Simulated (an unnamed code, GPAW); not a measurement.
# Sr3SiS (model structure): plasmons and their dispersion

Aim: the loss function of Sr3SiS (model structure) against energy and momentum transfer, as electron energy-loss or inelastic X-ray scattering sees it. The structure is a model built here, which may or may not match a known phase. It was built so: All O replaced by S and Sn replaced by Si in the Pm-3m structure of Sr3SnO. The cell is first relaxed with the unnamed code.

Program: GPAW 26.7.0. Level of theory: DFT, revPBE, plane-wave PAW (GPAW data sets), scalar-relativistic, RPA, finite momentum transfer. Results are calculated unless marked as measured.

## 1. The starting structure

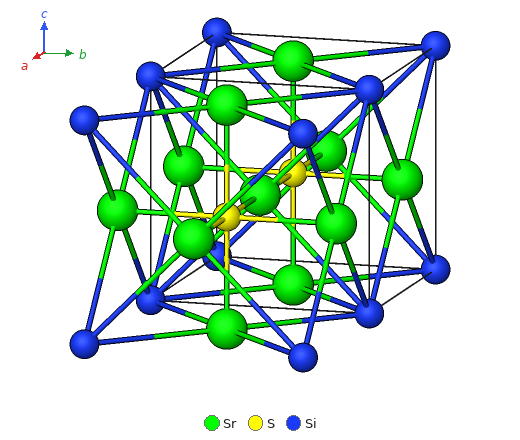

The starting structure, seen slightly off an axis (strontium green, sulfur yellow, silicon blue). 2×1×1 cells are drawn. Some periodic images of atoms are drawn too.

## 2. Relaxation

Spectra hang on bond lengths, so the cell is first brought to its minimum.

This step: DFT, revPBE, plane-wave PAW, default files, scalar-relativistic, relaxation (unnamed code).

Contents of input.yaml:

```yaml
crystal:
  lattice:
    - [5.18416203, 0.0, 0.0]
    - [0.0, 5.18416203, 0.0]
    - [0.0, 0.0, 5.18416203]
  atoms:
    - { symbol: Sr, position: [0.5, 0.5, 0.0] }
    - { symbol: Sr, position: [0.5, 0.0, 0.5] }
    - { symbol: Sr, position: [0.0, 0.5, 0.5] }
    - { symbol: S, position: [0.5, 0.5, 0.5] }
    - { symbol: Si, position: [0.0, 0.0, 0.0] }
kpoints:
  mp_grid: { grid: [5, 5, 5] }
scf:
  occupations: { method: fermi_dirac, width: 0.05 }
hamiltonian:
  xc: revpbe
output:
  forces: true
  stress: true
relax:
  f_tol: 0.02
  max_steps: 50
  cell: {}
```

On the command line:

```bash
$ dft run input.yaml --threads 1 --pin off --max-ram 4096MiB --backend cpu --events-out ev --progress --plain --runs-dir out
```

Numbers of over 12 decimals in the logs are rounded to 6 here.

What it wrote:

```text
Engine: dft, aarch64-unknown-linux-gnu
Pseudopotentials: kind: paw
Pseudopotential: Sr, paw, valence charge 10, recommended cutoff 420 eV (normal), Sr.paw
Pseudopotential: S, paw, valence charge 6, recommended cutoff 420 eV (normal), S.paw
Pseudopotential: Si, paw, valence charge 4, recommended cutoff 420 eV (normal), Si.paw
Functional definition: revPBE
  parameter kappa = 1.245
[...]
cell:  # Å, volume = 179.7200 Å³
    - [5.643287, 0, 0]
    - [0, 5.643287, 0.0]
    - [0, 0.0, 5.643287]
  atoms:
    - { symbol: Sr, position: [0.500000, 0.500000, 0] }
    - { symbol: Sr, position: [0.500000, 0, 0.500000] }
    - { symbol: Sr, position: [0, 0.500000, 0.500000] }
    - { symbol: S, position: [0.500000, 0.500000, 0.500000] }
    - { symbol: Si, position: [0, 0, 0] }
[key lines of the parts left out:]
SCF converged after 6 iterations
Free energy (F): -12193.518931 eV
Fermi energy:    6.409221 eV
P = ⅓ Tr σ = 0.0224 GPa (0.224 kbar)
```

It took 17 s on 1 thread of Arm Neoverse V1, shared host; peak memory 0.45 GiB.

Step by step:

| step | energy less that of the first step (eV) | largest force component (eV/Å) | pressure (GPa) | volume (Å³) |
| --- | --- | --- | --- | --- |
| 1 | 0.0000 | 0.0000 | 13.29 | 139.33 |
| 2 | -1.1052 | 0.0000 | 4.28 | 160.71 |
| 3 | -1.3109 | 0.0000 | 1.16 | 173.32 |
| 4 | -1.3326 | 0.0000 | 0.20 | 178.55 |
| 5 | -1.3332 | 0.0000 | 0.00 | 179.72 |
| 6* | -1.3370 | 0.0000 | 0.02 | 179.72 |

Relaxation steps marked * repeat the geometry before them on a plane-wave basis chosen anew for their cell, so energy and pressure can jump there.

Forces are held to the 48 operations that the run works with; a distortion that breaks them can't arise in this run.

| conventional cell, symmetrised | before | after | change |
| --- | --- | --- | --- |
| a (Å) | 5.184 | 5.643 | +8.9 % |
| b (Å) | 5.184 | 5.643 | +8.9 % |
| c (Å) | 5.184 | 5.643 | +8.9 % |
| volume (Å³/atom) | 27.87 | 35.94 | +29.0 % |

Final coordinates:

```xyz
5
Lattice="5.6433 0.0000 0.0000 0.0000 5.6433 0.0000 0.0000 0.0000 5.6433" Properties=species:S:1:pos:R:3 pbc="T T T"
Sr    2.8216    2.8216    0.0000
Sr    2.8216    0.0000    2.8216
Sr    0.0000    2.8216    2.8216
S     2.8216    2.8216    2.8216
Si    0.0000    0.0000    0.0000
```

The relaxation ends with a pressure of 0.02 GPa.

## 3. Ground state

The self-consistent density comes first; it also tells whether there is a gap, which decides the occupations and the need for a Drude term.

This step: DFT, revPBE, plane-wave PAW (GPAW data sets), scalar-relativistic, ground state (GPAW 26.7.0).

Contents of gs.py:

```python
from ase import Atoms
from ase.dft.bandgap import bandgap
from gpaw import GPAW, PW, FermiDirac

atoms = Atoms(['Sr', 'Sr', 'Sr', 'S', 'Si'],
              cell=[[5.643286949200, 0.000000000000, 0.000000000000],
                    [0.000000000000, 5.643286949200, 0.000000000000],
                    [0.000000000000, 0.000000000000, 5.643286949200]],
              scaled_positions=[[0.500000000000, 0.500000000000, 0.000000000000],
                                [0.500000000000, 0.000000000000, 0.500000000000],
                                [1.000000000000, 0.500000000000, 0.500000000000],
                                [0.500000000000, 0.500000000000, 0.500000000000],
                                [0.000000000000, 1.000000000000, 0.000000000000]],
              pbc=[True, True, True])
atoms.calc = GPAW(mode=PW(500), xc='revPBE', kpts={'size': (4, 4, 4), 'gamma': True},
                  occupations=FermiDirac(0.05), maxiter=150, txt='gs.txt')
print('energy (eV)', atoms.get_potential_energy())
print('Fermi level (eV)', atoms.calc.get_fermi_level())
print('valence electrons', atoms.calc.get_number_of_electrons())
print('gap (eV)', bandgap(atoms.calc, output=None)[0])
print('direct gap (eV)', bandgap(atoms.calc, direct=True, output=None)[0])
atoms.calc.write('gs.gpw')
```

On the command line:

```bash
$ OMP_NUM_THREADS=1 python gs.py
```

What it wrote:

```text
__  _  _
 | _ |_)|_||  |
 |__||  | ||/\| - 26.7.0

Versions:
  Python: 3.12.14
  ASE:    3.29.0
  Numpy:  2.5.5
  Scipy:  1.18.1
  Libxc:  7.0.0

Input parameters:
  mode=PW(ecut=500.0),
  kpts=MonkhorstPack(size=(4, 4, 4), gamma=True),
  maxiter=150,
  occupations=Occupations(name='fermi-dirac', width=0.05, fixmagmom=False),
  xc=XC(name='revPBE')

Diagonalizing LCAO Hamiltonian
Converting LCAO to pw mode
[...]
| band index |      eig [eV] | occ [0-2] |
|          0 |       -31.702 |     2.000 |
|        ... |               |           |
|         13 |        -1.526 |     2.000 |
|         14 |         0.901 |     2.000 |
[...]
|         21 |         5.000 |     0.092 |
|         22 |         5.000 |     0.092 |

No gap
No difference between direct/indirect transitions

--- standard output ---
energy (eV) -17.161733
Fermi level (eV) 4.849063
valence electrons 40.0
gap (eV) 0.0
direct gap (eV) 0.0
[key lines of the parts left out:]
Converged in 11 steps
Free energy:     -17.163859
dipole moment: (-34.524867, -34.524867, -34.524867)  # |e|*Ang
```

This step gave:

```
energy       : -17.16 eV
Fermi energy : 4.849 eV
electrons    : 40
```

There are states at the Fermi level within the smearing, so the occupations stay smeared.

## 4. Bands for the response

The response needs many more empty bands than the density does.

This step: DFT, revPBE, plane-wave PAW (GPAW data sets), scalar-relativistic, bands at fixed density (GPAW 26.7.0).

Contents of nscf.py:

```python
from ase.dft.bandgap import bandgap
from gpaw import GPAW, FermiDirac

calc = GPAW('gs.gpw').fixed_density(kpts={'size': (6, 6, 6), 'gamma': True}, nbands=83, convergence={'bands': 77},
                                    occupations=FermiDirac(0.05), txt='nscf.txt')
print('gap (eV)', bandgap(calc, output=None)[0])
print('direct gap (eV)', bandgap(calc, direct=True, output=None)[0])
print('top band over the Fermi level (eV)', min(calc.get_eigenvalues(kpt=k)[76] for k in range(len(calc.get_ibz_k_points()))) - calc.get_fermi_level())
calc.write('full.gpw', mode='all')
```

On the command line:

```bash
$ OMP_NUM_THREADS=1 python nscf.py
```

What it wrote:

```text
Diagonalizing LCAO Hamiltonian
Converting LCAO to pw mode
convergence criteria:
- Maximum integral of absolute [eigenst]ate change: 4e-08 eV^2 / valence electron
maximum number of iterations: 150

SCF iterations
|iter     |      energy | eigst |  dens |
|iter:   1||             | +3.64 |       |
|iter:   2||             | +2.35 |       |
|iter:   3||             | +1.38 |       |
[...]
|iter:  16||             | -7.04 |       |
|iter:  17||             | -7.39 |       |
|iter:  18||             | -7.76c|       |
SCF steps: 18
  __  _  _
 | _ |_)|_||  |
 |__||  | ||/\| - 26.7.0

Versions:
  Python: 3.12.14
  ASE:    3.29.0
  Numpy:  2.5.5
  Scipy:  1.18.1
  Libxc:  7.0.0

Input parameters:
  mode=PW(ecut=500.0),
  convergence={'bands': 77},
  gpts=array([30, 30, 30]),
  kpts=MonkhorstPack(size=(6, 6, 6), gamma=True),
  maxiter=150,
  nbands=83,
  occupations=Occupations(name='fermi-dirac', width=0.05, fixmagmom=False),
  parallel={},
  xc=XC(name='revPBE')

--- standard output ---
gap (eV) 0.0
direct gap (eV) 0.0
top band over the Fermi level (eV) 18.738241
```

## 5. Loss at finite momentum

At finite momentum transfer the loss function −Im 1/ε shows plasmons and single-particle transitions.

This step: DFT, revPBE, plane-wave PAW (GPAW data sets), scalar-relativistic, RPA, finite momentum transfer (GPAW 26.7.0).

Contents of eels.py:

```python
import numpy as np
from gpaw.response.df import DielectricFunction

df = DielectricFunction('full.gpw', frequencies={'type': 'nonlinear', 'domega0': 0.03, 'omega2': 8},
                        ecut=50,
                        eta=0.1,
                        nbands=77,
                        txt='df.txt')
for i, q_c in enumerate([[0.0000000000, 0.1666666667, 0.0000000000], [0.0000000000, 0.3333333333, 0.0000000000], [0.0000000000, 0.5000000000, 0.0000000000], [0.0000000000, 0.6666666667, 0.0000000000], [0.0000000000, 1.0000000000, 0.0000000000]]):
    df.get_eels_spectrum(xc='RPA', q_c=np.array(q_c), filename=f'eels_{i}.csv')
```

On the command line:

```bash
$ OMP_NUM_THREADS=1 python eels.py
```

What it wrote:

```text
Using integrator: PointIntegrator
NonLinearFrequencyDescriptor(from 0.000 to 57.539 eV, 483 points)
Nonperiodic BCs:  [False False False]
Using integrator: PointIntegrator
NonLinearFrequencyDescriptor(from 0.000 to 57.539 eV, 483 points)
Nonperiodic BCs:  [False False False]
Using integrator: PointIntegrator

Calculating chi0 body with:
    Ground state adapter containing:
    Number of spins: 1
    Number of kpoints: 216
    Number of irreducible kpoints: 20
    Number of completely occupied states: 17
    Number of partially occupied states: 26

    Linear response parametrization:
    q_c: [0.0, 0.1666666667, 0.0]
    Number of frequency points: 483
    Planewave cutoff: 50.0
    Number of bands: 77
    Number of planewaves: 147
    Broadening (eta): 0.1

Integrating chi0 body.

Symmetries of q_c:
    Direct symmetries (Uq -> q): 8
    Indirect symmetries (TUq -> q): 0
In total 8 allowed symmetries.

60 groups of equivalent kpoints. 72.222222% reduction.

Integral kind: spectral function
```

Read-outs, printed or worked out from the files:

| Item | Value |
| --- | --- |
| centre of weight of the strongest loss peak in the window | 11.61 eV |

The loss function −Im 1/ε(q,E) has structure finer than the step of the table below, so its rows give means over 2 eV, whole bins alone (the curve runs from 0 to 18.7 eV). Peaks (eV: height): q = 0.19 Å⁻¹ 6.0: 0.758, 10.3: 1.35, 11.3: 1.78; q = 0.37 Å⁻¹ 6.1: 0.749, 9.8: 0.995, 11.4: 1.56; q = 0.56 Å⁻¹ 10.2: 1.12, 11.4: 1.18, 12.5: 1.05, 13.8: 0.944; q = 0.74 Å⁻¹ 6.1: 0.579, 10.2: 1.03, 11.8: 0.884, 12.8: 0.820.

The momentum lies along (0.00, 1.00, 0.00); shown as far as the bands summed reach, 19 eV; sum at mesh points, not converged in k. Table of loss function −Im 1/ε(q,E) by energy loss; means over each step:

```csv
energy loss (eV),q = 0.19 Å⁻¹,q = 0.37 Å⁻¹,q = 0.56 Å⁻¹,q = 0.74 Å⁻¹
2,0.0757,0.0648,0.0627,0.0676
4,0.234,0.195,0.161,0.134
6,0.560,0.536,0.479,0.419
8,0.484,0.550,0.542,0.456
10,0.949,0.839,0.857,0.813
12,1.41,1.21,0.923,0.718
14,0.646,0.709,0.694,0.659
16,0.325,0.348,0.405,0.468
```

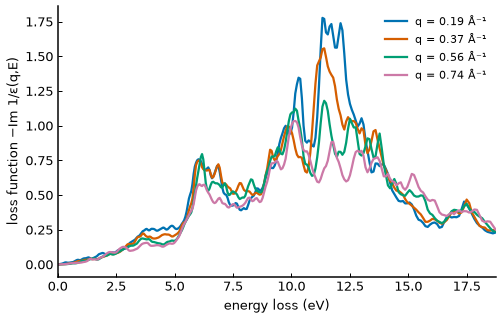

Loss function −Im 1/ε(q,E), plotted against energy loss.

## 6. Summary of results

```
centre of weight of the strongest loss peak in the window (loss at finite momentum, q = 0.19 per Å) : 11.6 eV
```

In words: At q = 0.19 Å⁻¹ the loss function has distinct maxima near 6.0 eV, 10.3 eV, 11.4 eV and 12.1 eV. Loss at finite momentum: the centre of weight of the main loss peak, taken over the points above half height, moves from 11.6 eV at q = 0.19 Å⁻¹ to 11.5 eV at 0.56 Å⁻¹. Heights and fine structure depend on the k-mesh and the broadening typed. The window ends at 19 eV, and stronger loss can lie above it. 

[Machine, clock and banner lines and Python warnings are left out of the logs.]

[Logs are printed without paths, hosts, clocks, repeated set-up lines and the standing remarks that a program may print on its own settings, such as how far it seeks lower states.]

[Hosts, paths, dates, database ids (printed as entryN), source tags and the programs' standing remarks are cut or masked in the printed files.]
